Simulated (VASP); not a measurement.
# Density of states of CdSe

Cadmoselite (CdSe) in the hexagonal space group P6₃mc, with a = 4.320 Å and c = 7.059 Å. A PBE-D3(BJ) calculation by VASP (9 × 9 × 5 k-points). The cell was relaxed with PBE-D3(BJ). Zero is the top of the valence band.

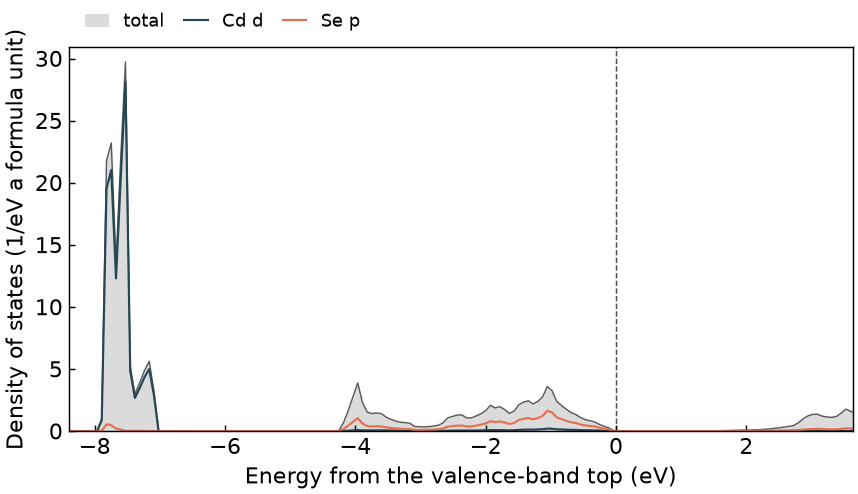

Between 0 and 0.63 eV the mesh has no states: that is the gap. The filled states reach without a break from zero down to about −4.2 eV and hold 6 electrons a formula unit; taken together they are mainly Se p (about 40 %). Below them, between −7.9 and −7.1 eV, lie states for 10 electrons: almost all Cd d. PBE puts such filled d levels too high, by one to three eV. The run's other 2 electrons a formula unit lie deeper. Gaps from PBE tend to fall short of measured ones. Just above the gap the states are so sparse that the curve seems empty up to about 2.4 eV. The curves by orbital and the shares of the total count only what lies inside spheres round the atoms; the rest lies between them. The run leaves out spin–orbit coupling, which splits some of these states by up to a few tenths of an eV.

Cost of the run (VASP, SCF and DOS, PBE+D3(BJ), CdSe, 4 atoms, k-mesh 9×9×5, cutoff 400 eV): 21 s of wall time on 4 MPI ranks of AMD EPYC 7R43 (Zen 3), shared host.
